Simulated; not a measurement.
# Li_i (7-fold void) in Li3VO4 (Pmn2_1): charge-transition levels and formation energies, part 2 of 2

Aim: at which Fermi levels does Li_i (7-fold void) in Li3VO4 (Pmn2_1) change its charge? The model is a cell of 64 host atoms with 1 Li put in.

Place-levels on PBEsol runs: charge-transition levels and formation energies with image-charge correction and potential alignment at the atomic sites.

So far. Step 3 (place-levels, PBEsol): Under PBEsol the gap is 4.05 eV, (+1/0) 3.77, (0/−1) 4.06 (with band filling) eV.

**3. place-levels, PBEsol (continued)**

Levels between the charges placed, in eV above the valence top:

|  | gap (eV) | (+1/0) | (0/−1) |
| --- | --- | --- | --- |
| PBEsol | 4.05 | 3.77 | 4.06 |

Corrections by state:

```
charge  moment (μB)  image terms and alignment (eV)  band filling (eV)                               ε used  over the lowest of its charge, as the program ranks them, band filling apart (eV)
    +1          0.0                           0.337                  -  principal values (6.29, 6.65, 7.70)                                                                              0.000
     0          1.0                           0.000                  -                                    -                                                                              0.000
    −1          2.0                           0.043             -0.138  principal values (6.29, 6.65, 7.70)                                                                              0.000
    −1          0.0                           0.030                  -  principal values (6.29, 6.65, 7.70)                                                                              0.130
```

The charged structures listed were also run neutral, and place-levels reads from each pair, by the potential or the spins, how wide the charge is by which they differ; that can be the carrier of either run.

```
charge  rms radius (Å)  spread where it is widest against the cell (Å)  wide from (Å)  reading
    +1             4.6                                            3.22           1.42     wide
    −1             5.7                                            3.95           1.42     wide
```

The neutral runs of these pairs need not share the spin of the lowest neutral state, and very wide values only mean spread over the cell.

From the program's caveats on the states, each cut to its opening words:

- charge +1: it parts from the run at its places by a charge that spreads by about 3.2 Å along one vector (1.4 Å or more is wide), by its potential at epsilon [3.25, 3.13, [...]
- charge +1: its alignment with the host at atomic sites is doubtful: the mean over the far sites moves by +0.0759 eV from their farther parts to their nearer, more than [...]
- charge +1: its displacements don't fall off away from the defect: farther atoms stand 0.057 Å off the host's places
- charge 0 (1 μB): its displacements don't fall off away from the defect: farther atoms stand 0.06 Å off the host's places
- charge −1 (2 μB): it parts from the run at its places by a charge that spreads by about 4 Å along one vector (1.4 Å or more is wide), by its potential at epsilon [3.25, 3.13, [...]
- charge −1 (2 μB): a band-filling correction moves a carrier to the host's band edge, which changes its energy by -0.138 eV
- charge −1 (2 μB): 3 of its atoms bear a moment where their sites in the host bear none, a quarter or more of an element's: the host was run without spin, so run it with spin
- charge −1 (2 μB): its displacements don't fall off away from the defect: farther atoms stand 0.061 Å off the host's places
- charge −1: it parts from the run at its places by a charge that spreads by about 3.7 Å along one vector (1.4 Å or more is wide), by its potential at epsilon [3.25, 3.13, [...]
- charge −1: its displacements don't fall off away from the defect: farther atoms stand 0.058 Å off the host's places

Chemical potentials of the elements' reference phases, run alike. Formation energy by charge state (elemental references; gap 4.05 eV):

| charge | at valence top (eV) | at conduction bottom (eV) | correction included (eV) |
| --- | --- | --- | --- |
| +1 | -3.33 | 0.72 | 0.34 |
| 0 | 0.44 | 0.44 | 0.00 |
| −1 | 4.49 | 0.44 | -0.09 |

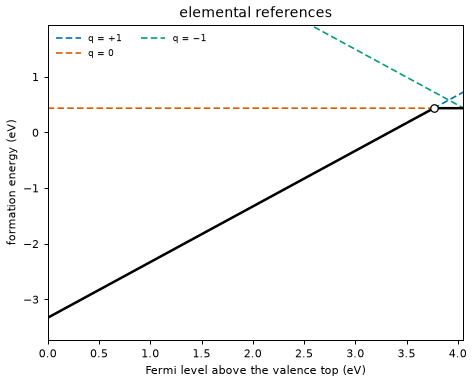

Formation energy against Fermi level; the thick line follows the lowest charge state and circles mark the transition levels.

Charge transition levels, in eV, zero at the valence-band top of the host:

```
                    conduction bottom  valence top
Li_i (7-fold void)               4.05         0.00
```

|  | level | energy (eV) |
| --- | --- | --- |
| Li_i (7-fold void) | (+1/0) | 3.77 |
| Li_i (7-fold void) | (0/−1) | 4.06 |

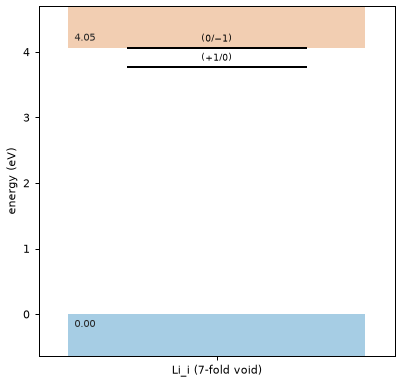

Charge transition levels. Shaded: valence and conduction bands.

**4. place-levels, r2SCAN**

r2SCAN on the same structure is run to see how far the result rests on the functional, though not on the errors that semilocal functionals share; the sampling changes too, to one point at (¼, ¼, ¼), so differences hold both changes.

Contents of qm1.r2scan/input.yaml:

```yaml
crystal:
  checkpoint: "../qm1.relax_smeared.run"
  host: checkpoint
total_charge: -1
basis:
  ecutwfc: 500
  xc_grid: 2
hamiltonian:
  xc: r2scan
kpoints:
  mp_grid: { grid: [1, 1, 1], shift: [0.25, 0.25, 0.25] }
scf:
  occupations: { method: fermi_dirac, width: 0.01 }
  max_iter: 80
output:
  forces: true
  eigenvalues: true
  charged_corrections:
    epsilon: [3.25, 3.13, 3.33]
    static_epsilon: [6.65, 6.29, 7.7]
    defect_position: [0.655866, 0.388351, 0.267515]
checkpoint:
  write: "../qm1.r2scan.run"
  compress: false
  write_wavefunctions: false
  write_every: 100000
```

The job ended after 92 s (4 threads of Arm Neoverse V1, shared host; peak memory 1.7 GiB; 6 min of CPU time).

Contents of levels.r2scan.yaml:

```yaml
host:
  run: host.r2scan.run
  levels_from: { run: edges.r2scan.run }
states: [qm1.r2scan.run, q0_M1.r2scan.run, qp1.r2scan.run, qm1_M2.r2scan.run]
geometry_from:
  qm1.r2scan.run: qm1.relax_smeared.run
  q0_M1.r2scan.run: q0_M1.relax.run
  qp1.r2scan.run: qp1.relax.run
  qm1_M2.r2scan.run: qm1_M2.relax.run
  host.r2scan.run: host.relax.run
chemical_potentials:
  Li:
    energy: -205.1324
    dataset: "<sha256 of the dataset>"
```

Command:

```sh
$ dft place-levels levels.r2scan.yaml -- --threads 4 --pin off --max-ram 7536MiB
```

Numbers of over 12 decimals in the logs are rounded to 6 here.

The log of the run:

```text
(+1/0) 4.061 eV above the valence edge, 0.385 eV under the conduction edge
(0/-1) 4.448 eV above the valence edge, in the conduction band
formation energy of charge +1: -3.648 eV with the Fermi level at the valence edge
formation energy of charge 0: +0.412 eV with the Fermi level at the valence edge
formation energy of charge -1: +4.861 eV with the Fermi level at the valence edge
  edges by r2scan of host.levels_from (edges.r2scan.run), its mesh sampled to repeats of 27.09 Å (the valence edge +0.137 eV and the conduction edge -0.049 eV from those of the host's own run), gap 4.446 eV; the host is sampled to repeats of 14.64 Å
[... the lines on each state left out ...]
```

Run time: 0.25 s. Hardware: 4 threads.

Under r2SCAN the gap is 4.45 eV, (+1/0) 4.06, (0/−1) 4.45 eV; the stage before (PBEsol, at other k-points) gave a gap of 4.05 eV and levels within 0.39 eV of these.

**5. The ladder**

Levels between neighbouring charges, in eV above each run's own valence top:

|  | gap (eV) | (+1/0) | (0/−1) | CPU time a state at this stage (restarts are quicker than cold starts) |
| --- | --- | --- | --- | --- |
| PBEsol, 2×2×2 shifted mesh | 4.05 | 3.77 | 4.06 | 9.4 min |
| r2SCAN on PBEsol structures, (¼, ¼, ¼) | 4.45 | 4.06 | 4.45 | 18 min |

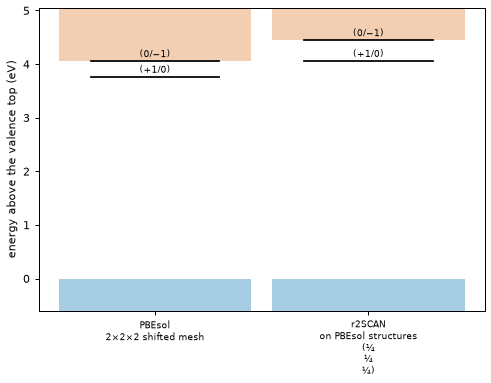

Levels between stable charges at each rung, each against its own band edges (shaded).

**6. Outcome**

```json
{
 "gap of the host": "4.05 eV (PBEsol)",
 "level (plus 1/0)": "3.77 eV above the valence top",
 "level (0/minus 1)": "4.06 eV above the valence top, at the conduction bottom (4.20 eV above the valence top without the band-filling term)",
 "lowest of the charges placed, just above the valence top (0.02 eV)": "+1",
 "lowest of the charges placed, just below the conduction bottom (0.02 eV)": "0",
 "lowest formation energy at mid-gap of the charges run, elemental references": "-1.30 eV"
}
```

What this shows: Of the charges placed (−1, 0 and +1), the lowest changes at 3.77 eV (+1/0) above the valence top, in a gap of 4.05 eV. (+1/0) lies nearer to a band edge than the share of the finite-size correction in it (0.34 eV), and that correction holds for a localised charge alone. Charges above +1 were not placed, so these runs say nothing of levels that involve them. States placed: +1 at 0 μB; 0 at 1 μB; −1 at 2 μB and 0 μB. Other spin states or structures, where not listed, weren't placed. The program finds carriers beyond a band edge of the host and adds a band-filling term at charge −1 (-0.14 eV); steps to such a charge show no bound level, and a defect level inside a band would be read the same way. The program doubts the alignment of potentials for at least one state, a sign that the cell is small. Limits: PBEsol makes the gap too small and tends to spread out bound carriers; where a gas molecule sets a chemical potential or the host's formation energy, its binding is uncorrected; force components of up to 0.12 eV/Å remain in a run at the final settings.

[Logs are printed without paths, hosts, clocks, repeated set-up lines and the standing remarks that a program may print on its own settings, such as how far it seeks lower states.]

[Hosts, paths, dates, database ids (printed as entryN), source tags and the programs' standing remarks are cut or masked in the printed files.]

[Where a table of states has a column of steps, it counts the stored structures, which are thinned; the runs took as many ionic steps or more.]

[A defect's name tells the site on which it was built; relaxed atoms can leave that site.]

[For some hosts the program warned that the k-mesh of the response run may be too coarse for force constants and the static dielectric constant; such warnings are not shown here.]
